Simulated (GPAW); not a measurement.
# The band structure of GaS

GaS (space group R3̄m, No. 166); a = 3.604 Å and c = 23.968 Å. The plot shows bands taken from an LDA calculation by GPAW (a plane-wave cutoff of 450 eV). Dots are the computed points. Zero is the top of the valence band.

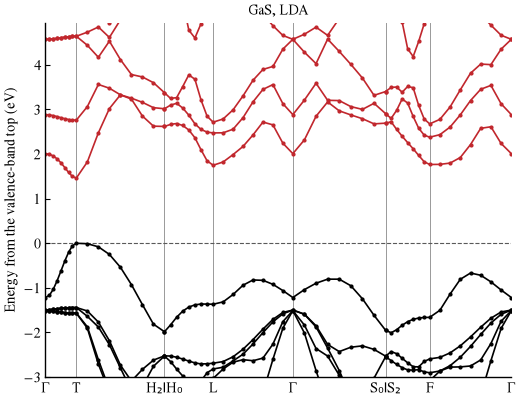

Both band edges lie at T on this path. The smallest gap on the path, 1.46 eV, is a vertical one to within 0.01 eV. LDA as a rule gives too small a gap, so the measured one is probably larger. The run says nothing on whether this crystal structure is the stable one.

```
point  highest filled (eV)  lowest empty (eV)  difference (eV)
    Γ                −1.22               2.01             3.23
    T                 0.00               1.46             1.46
   H₂                −1.98               2.62             4.60
   H₀                −1.98               2.62             4.60
    L                −1.37               1.75             3.12
   S₀                −1.95               2.69             4.64
   S₂                −1.95               2.69             4.64
    F                −1.66               1.77             3.43
```

Wall times in the study that this comes from, which may hold more runs than are used here (GPAW, LDA, GaS, 4 atoms, cutoff 450 eV), all on 4 MPI ranks of Arm Neoverse V1, shared host:

| run | k-mesh | wall time |
| --- | --- | --- |
| SCF | 8×8×8 | 45 s |
| bands | – | 36 s |

Each time is that of one step. Some steps read the files of earlier runs, which need not all be listed here.
